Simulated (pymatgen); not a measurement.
# Ca₃SiO: powder lines of still and of vibrating atoms

Ca₃SiO (space group Pnma, No. 62), a = 6.666 Å, b = 9.426 Å and c = 6.676 Å. The lines were computed for Co Kα radiation (1.7903 Å) by kinematic theory, once with the atoms at rest and then with B factors that average 1.38 Å², 2.75 Å² and 5.51 Å². Each pattern is scaled to its strongest line; the right panel compares each line with its height for atoms at rest, relative to the line at the lowest angle.

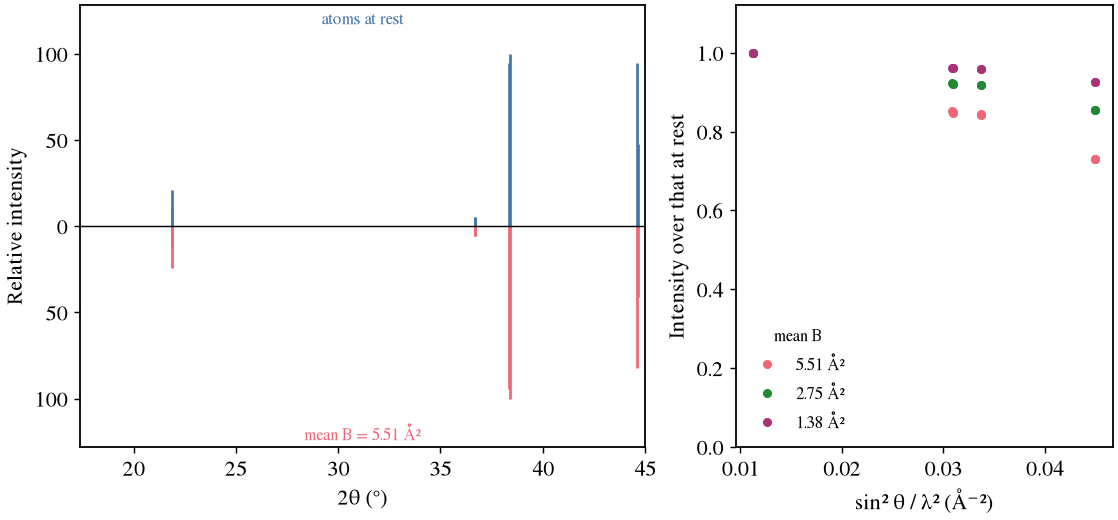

Thermal motion leaves every line where it is and weakens it by exp(−2B sin² θ/λ²), the more the higher the angle. (040) at 44.65°, the line at the highest angle that all runs share, keeps 73 % of its intensity when B averages 5.51 Å², measured against (101) at 21.88°. The formula with that mean B gives 69 %. The difference comes from the atoms' unlike B factors, which weigh differently in each line.

Wall times of the underlying runs (pymatgen, X-ray powder pattern, Ca3SiO): 4 runs, 1.2 to 1.8 s each, on 1 thread of Intel Xeon 6975P-C (Granite Rapids), shared host.
